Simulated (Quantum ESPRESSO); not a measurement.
**CsEuCl3: parallel moments in the primitive cell**

Aim: the moments that CsEuCl3 holds when they start parallel.

Method: PBE with U = 7.5 eV on Eu f (atomic projectors); plane waves with SSSP 1.3 efficiency PBE potentials, no spin-orbit coupling, in Quantum ESPRESSO 7.5.

**1. Starting point**

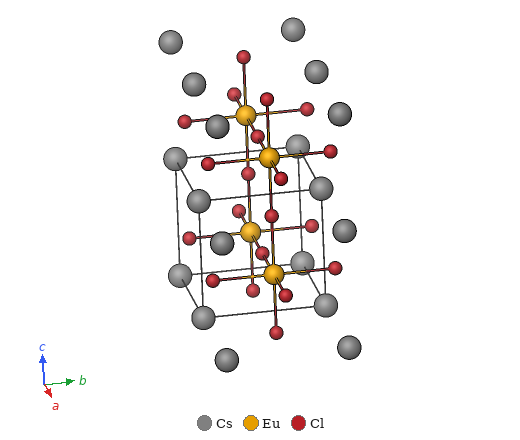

The cell as given, slightly off an axis (caesium grey, europium orange, chlorine red). 2×1×2 cells are drawn. Some periodic images of atoms are drawn too.

The cell comes from Materials Project 2023-11-01, a database of computed structures, and need not be the stable phase.

**2. Run 1 (ferro +)**

The signs are those of the starting moments on the seeded atoms, the atoms that are given a moment.

The input, pw.in:

```
&CONTROL
  calculation = 'scf'
  prefix = 'pwscf'
  outdir = './tmp'
  pseudo_dir = './pseudo'
  disk_io = 'nowf'
/
&SYSTEM
  ibrav = 0
  celldm(1) = 8
  nat = 5
  ntyp = 3
  ecutwfc = 50
  ecutrho = 400
  nbnd = 36
  occupations = 'smearing'
  smearing = 'fd'
  degauss = 0.00367493
  nspin = 2
  starting_magnetization(1) = 0
  starting_magnetization(2) = 0.4118
  starting_magnetization(3) = 0
/
&ELECTRONS
  conv_thr = 1d-08
  electron_maxstep = 150
  mixing_beta = 0.3
  startingwfc = 'random'
/
ATOMIC_SPECIES
Cs    132.9055 Cs_pbe_v1.uspp.F.UPF
Eu    151.9640 Eu.paw.z_17.atompaw.wentzcovitch.v1.2.upf
Cl     35.4500 cl_pbe_v1.4.uspp.F.UPF
CELL_PARAMETERS alat
   1.3306364816541    0.0000000000000    0.0000000000000
   0.0000000000000    1.3306364816541    0.0000000000000
   0.0000000000000    0.0000000000000    1.3306364816541
ATOMIC_POSITIONS crystal
Cs      0.0000000000    0.0000000000    0.0000000000
Eu      0.5000000000    0.5000000000    0.5000000000
Cl      0.5000000000    0.5000000000    0.0000000000
Cl      0.5000000000    0.0000000000    0.5000000000
Cl      0.0000000000    0.5000000000    0.5000000000
K_POINTS automatic
4 4 4 0 0 0
HUBBARD {atomic}
U Eu-4f 7.5000
```

Run with:

```bash
> OMP_NUM_THREADS=1 mpirun -n 4 pw.x -nk 4 -in pw.in > pw.out
```

Output:

```text
Program PWSCF v.7.5 starts

     file Eu.paw.z_17.atompaw.wentzcovitch.v1.2.upf: wavefunction(s)  6S 0P 5D 0D 4F 0F renormalized
     Message from routine setup:
     using ibrav=0 with symmetry is DISCOURAGED, use correct ibrav instead

     K-points division:     npool     =       4
     Subspace diagonalization in iterative solution of the eigenvalue problem:

     G-vector sticks info
     --------------------
     sticks:   dense  smooth     PW     G-vecs:    dense   smooth      PW
     Sum        3593    1789    517               162891    57747    8925

     Using Slab Decomposition

     bravais-lattice index     =            0
     lattice parameter (alat)  =       8.0000  a.u.
     unit-cell volume          =    1206.2803 (a.u.)^3
     number of atoms/cell      =            5
     number of atomic types    =            3
     number of electrons       =        47.00
     number of Kohn-Sham states=           36
     kinetic-energy cutoff     =      50.0000  Ry
     charge density cutoff     =     400.0000  Ry
     scf convergence threshold =      1.0E-08
     mixing beta               =       0.3000
     number of iterations used =            8  plain     mixing
     Exchange-correlation=  SLA  PW   PBX  PBC
                           (   1   4   3   4   0   0   0)
     Hubbard projectors: atomic
     Hubbard parameters of DFT+U (Dudarev formulation) in eV:
     U(Eu-4f) =  7.5000

     Internal variables: lda_plus_u =T, lda_plus_u_kind = 0

     Internal variables: orbital_resolved =F, hub_pot_fix =F, apply_U = F

     celldm(1)=   8.000000  celldm(2)=   0.000000  celldm(3)=   0.000000
     celldm(4)=   0.000000  celldm(5)=   0.000000  celldm(6)=   0.000000

     crystal axes: (cart. coord. in units of alat)
               a(1) = (   1.330636   0.000000   0.000000 )
               a(2) = (   0.000000   1.330636   0.000000 )
               a(3) = (   0.000000   0.000000   1.330636 )

     reciprocal axes: (cart. coord. in units 2 pi/alat)
               b(1) = (  0.751520  0.000000  0.000000 )
               b(2) = (  0.000000  0.751520  0.000000 )
               b(3) = (  0.000000  0.000000  0.751520 )

     PseudoPot. # 1 for Cs read from file:
     Cs_pbe_v1.uspp.F.UPF
     Pseudo is Ultrasoft + core correction, Zval =  9.0
     Generated by new atomic code, or converted to UPF format
     Using radial grid of  905 points,  6 beta functions with:
                l(1) =   0
                l(2) =   0
                l(3) =   1
                l(4) =   1
                l(5) =   2
                l(6) =   2
     Q(r) pseudized with  6 coefficients,  rinner =    1.500   1.500   1.500
                                                       1.500   1.500

     PseudoPot. # 2 for Eu read from file:
     Eu.paw.z_17.atompaw.wentzcovitch.v1.2.upf
     Pseudo is Projector augmented-wave + core cor, Zval = 17.0
     Generated using ATOMPAW code
     Shape of augmentation charge: BESSEL
     Using radial grid of 1109 points,  8 beta functions with:
                l(1) =   0
                l(2) =   0
                l(3) =   1
                l(4) =   1
                l(5) =   2
                l(6) =   2
                l(7) =   3
                l(8) =   3
     Q(r) pseudized with 0 coefficients

     PseudoPot. # 3 for Cl read from file:
     cl_pbe_v1.4.uspp.F.UPF
     Pseudo is Ultrasoft + core correction, Zval =  7.0
     Generated by new atomic code, or converted to UPF format
     Using radial grid of  909 points,  6 beta functions with:
                l(1) =   0
                l(2) =   0
                l(3) =   1
                l(4) =   1
                l(5) =   2
                l(6) =   2
     Q(r) pseudized with  8 coefficients,  rinner =    1.300   1.300   1.300
                                                       1.300   1.300

     atomic species   valence    mass     pseudopotential
     Cs                9.00   132.90550     Cs( 1.00)
     Eu               17.00   151.96400     Eu( 1.00)
     Cl                7.00    35.45000     Cl( 1.00)

     Starting magnetic structure
     atomic species   magnetization
     Cs              0.000
     Eu              0.412
     Cl              0.000

     48 Sym. Ops., with inversion, found

   Cartesian axes

     site n.     atom                  positions (alat units)
         1        Cs     tau(   1) = (   0.0000000   0.0000000   0.0000000  )
         2        Eu     tau(   2) = (   0.6653182   0.6653182   0.6653182  )
         3        Cl     tau(   3) = (   0.6653182   0.6653182   0.0000000  )
         4        Cl     tau(   4) = (   0.6653182   0.0000000   0.6653182  )
         5        Cl     tau(   5) = (   0.0000000   0.6653182   0.6653182  )

     number of k points=    10  Fermi-Dirac smearing, width (Ry)=  0.0037
                       cart. coord. in units 2pi/alat
        k(    1) = (   0.0000000   0.0000000   0.0000000), wk =   0.0156250
        k(    2) = (   0.0000000   0.0000000   0.1878800), wk =   0.0937500
        k(    3) = (   0.0000000   0.0000000  -0.3757600), wk =   0.0468750
        k(    4) = (   0.0000000   0.1878800   0.1878800), wk =   0.1875000
        k(    5) = (   0.0000000   0.1878800  -0.3757600), wk =   0.1875000
        [... 5 further k-points ...]

     Dense  grid:   162891 G-vectors     FFT dimensions: (  72,  72,  72)

     Smooth grid:    57747 G-vectors     FFT dimensions: (  48,  48,  48)

     Generating pointlists ...
     new r_m :   0.3881 (alat units)  3.1050 (a.u.) for type    1
     new r_m :   0.2744 (alat units)  2.1956 (a.u.) for type    2
     new r_m :   0.2744 (alat units)  2.1956 (a.u.) for type    3

     Initial potential from superposition of free atoms

     starting charge      46.9559, renormalised to      47.0000

     negative rho (up, down):  2.242E-02 2.304E-02

     STARTING HUBBARD OCCUPATIONS:

     =================== HUBBARD OCCUPATIONS ===================
     ------------------------ ATOM    2 ------------------------
     Tr[ns(  2)] (up, down, total) =   6.00000  0.00000  6.00000
     Atomic magnetic moment for atom   2 =   6.00000
     [... lines left out ...]
     Number of occupied Hubbard levels =    6.0000

     Atomic wfc used for Hubbard projectors are NOT orthogonalized

     Starting wfcs are random
     Checking if some PAW data can be deallocated...

     Self-consistent Calculation

     iteration #  1     ecut=    50.00 Ry     beta= 0.30
     Davidson diagonalization with overlap
     ethr =  1.00E-02,  avg # of iterations =  9.3

     =================== HUBBARD OCCUPATIONS ===================
     ------------------------ ATOM    2 ------------------------
     Tr[ns(  2)] (up, down, total) =   7.00268  0.02220  7.02488
     Atomic magnetic moment for atom   2 =   6.98048
     [... lines left out ...]
     Number of occupied Hubbard levels =    7.0249

     negative rho (up, down):  2.223E-02 2.273E-02

     total energy              =    -806.05575105 Ry
     estimated scf accuracy    <       0.61574274 Ry

     total magnetization       =     7.00 Bohr mag/cell
     absolute magnetization    =     7.30 Bohr mag/cell

     iteration #  2     ecut=    50.00 Ry     beta= 0.30
     Davidson diagonalization with overlap
     ethr =  1.31E-03,  avg # of iterations =  3.5

     negative rho (up, down):  2.251E-02 2.288E-02

     total energy              =    -806.21090236 Ry
     estimated scf accuracy    <       0.16009909 Ry

     total magnetization       =     7.00 Bohr mag/cell
     absolute magnetization    =     7.23 Bohr mag/cell

     iteration #  3     ecut=    50.00 Ry     beta= 0.30
     Davidson diagonalization with overlap
     ethr =  3.41E-04,  avg # of iterations =  9.9

     negative rho (up, down):  2.241E-02 2.271E-02

     total energy              =    -806.26087480 Ry
     estimated scf accuracy    <       0.02729899 Ry

     total magnetization       =     7.00 Bohr mag/cell
     absolute magnetization    =     7.16 Bohr mag/cell

     [... further iterations left out ...]

     iteration #  9     ecut=    50.00 Ry     beta= 0.30
     Davidson diagonalization with overlap
     ethr =  4.70E-09,  avg # of iterations =  2.9

     negative rho (up, down):  2.210E-02 2.227E-02

     total energy              =    -806.27728521 Ry
     estimated scf accuracy    <       0.00000094 Ry

     total magnetization       =     7.00 Bohr mag/cell
     absolute magnetization    =     7.09 Bohr mag/cell

     iteration # 10     ecut=    50.00 Ry     beta= 0.30
     Davidson diagonalization with overlap
     ethr =  2.00E-09,  avg # of iterations =  3.1

     negative rho (up, down):  2.210E-02 2.227E-02

     total energy              =    -806.27728573 Ry
     estimated scf accuracy    <       0.00000003 Ry

     total magnetization       =     7.00 Bohr mag/cell
     absolute magnetization    =     7.09 Bohr mag/cell

     iteration # 11     ecut=    50.00 Ry     beta= 0.30
     Davidson diagonalization with overlap
     ethr =  5.54E-11,  avg # of iterations =  7.2

     negative rho (up, down):  2.210E-02 2.226E-02

     total energy              =    -806.27728579 Ry
     estimated scf accuracy    <       0.00000004 Ry

     total magnetization       =     7.00 Bohr mag/cell
     absolute magnetization    =     7.09 Bohr mag/cell

     iteration # 12     ecut=    50.00 Ry     beta= 0.30
     Davidson diagonalization with overlap
     ethr =  5.54E-11,  avg # of iterations =  3.0

     negative rho (up, down):  2.210E-02 2.226E-02

     Magnetic moment per site  (integrated on atomic sphere of radius R)
     atom   1 (R=0.388)  charge=  7.7107  magn=  0.0009
     atom   2 (R=0.274)  charge= 14.4154  magn=  6.8401
     atom   3 (R=0.274)  charge=  6.2127  magn= -0.0128
     atom   4 (R=0.274)  charge=  6.2127  magn= -0.0128
     atom   5 (R=0.274)  charge=  6.2127  magn= -0.0128

     End of self-consistent calculation

     =================== HUBBARD OCCUPATIONS ===================
     ------------------------ ATOM    2 ------------------------
     Tr[ns(  2)] (up, down, total) =   6.95986  0.01696  6.97682
     Atomic magnetic moment for atom   2 =   6.94290
     [... lines left out ...]
     Number of occupied Hubbard levels =    6.9768

     [... lines left out ...]
     the Fermi energy is     5.8526 ev

!    total energy              =    -806.27728583 Ry
     estimated scf accuracy    <          1.0E-08 Ry
     smearing contrib. (-TS)   =      -0.00000000 Ry
     internal energy E=F+TS    =    -806.27728583 Ry

     The total energy is F=E-TS. E is the sum of the following terms:
     one-electron contribution =    -175.49081523 Ry
     hartree contribution      =     110.14566094 Ry
     xc contribution           =     -80.22922483 Ry
     ewald contribution        =    -204.05886286 Ry
     Hubbard energy            =       0.01565640 Ry
     one-center paw contrib.   =    -456.65970026 Ry

     total magnetization       =     7.00 Bohr mag/cell
     absolute magnetization    =     7.09 Bohr mag/cell

     convergence has been achieved in  12 iterations

=------------------------------------------------------------------------------=
   JOB DONE.
=------------------------------------------------------------------------------=
```

It took 67 s on 4 MPI ranks of Arm Neoverse V2, shared host; peak memory 2.2 GiB; 4.5 min of CPU time.

Spin moment in the atom's sphere by atom:

```
atom  spin moment in the atom's sphere (μB)
 Cs1                                   0.00
 Eu2                                   6.84
 Cl3                                  -0.01
 Cl4                                  -0.01
 Cl5                                  -0.01
```

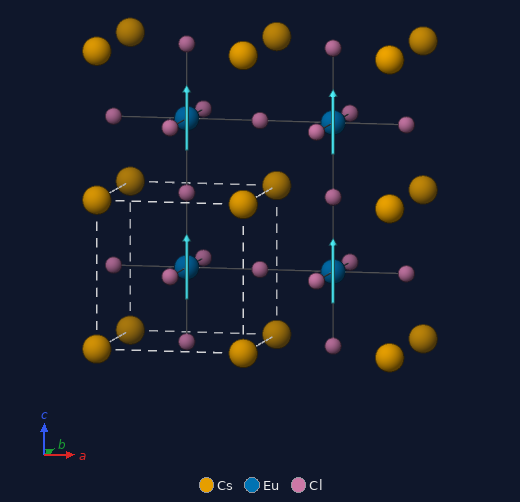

Spin moment in the atom's sphere as arrows, the longest 6.84 μB. Up and down stand for the sign. Arrows give size and sign along the axis of quantisation, drawn up and down the page. 2×1×2 cells are drawn. Some periodic images of atoms are drawn too.

Read from the output:

| Quantity | Value |
| --- | --- |
| smearing term TS | 1.13e-13 eV |
| magnetization | 7 μB |
| absolute magnetization | 7.092 μB |
| final state | ferromagnetic |

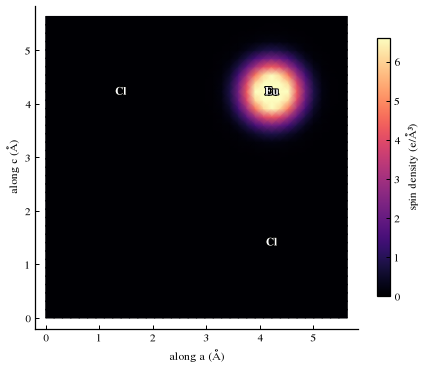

Spin density in the ac plane at fractional y = 0.500, with atoms of Eu and Cl within 0.2 Å of it. The map starts off the cell's origin, so that atoms lie inside it.

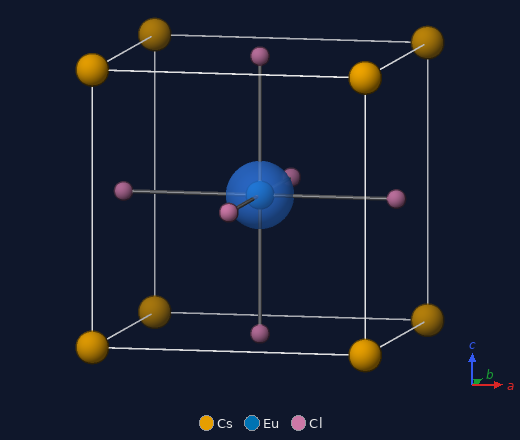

Surface of spin density = 1.6 e/Å³, which holds about 70 % of the integral of its size.

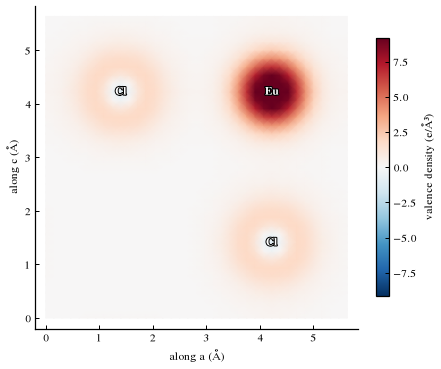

Valence density in the ac plane at fractional y = 0.500, with atoms of Eu and Cl within 0.2 Å of it. It is the smooth field of the valence electrons, not physical close to the nuclei. The map starts off the cell's origin, so that atoms lie inside it.

[end of part 1 of 2]

[Logs and program files are shortened in this print: banners, set-up blocks, solver, clock and traceback lines can be left out without a mark of their own.]

[Logs are printed without paths, hosts, clocks, repeated set-up lines and the standing remarks that a program may print on its own settings, such as how far it seeks lower states.]

[Hosts, paths, dates, database ids (printed as entryN), source tags and the programs' standing remarks are cut or masked in the printed files.]

[Where a cell is said to come from a database of computed structures, the database is the Materials Project.]
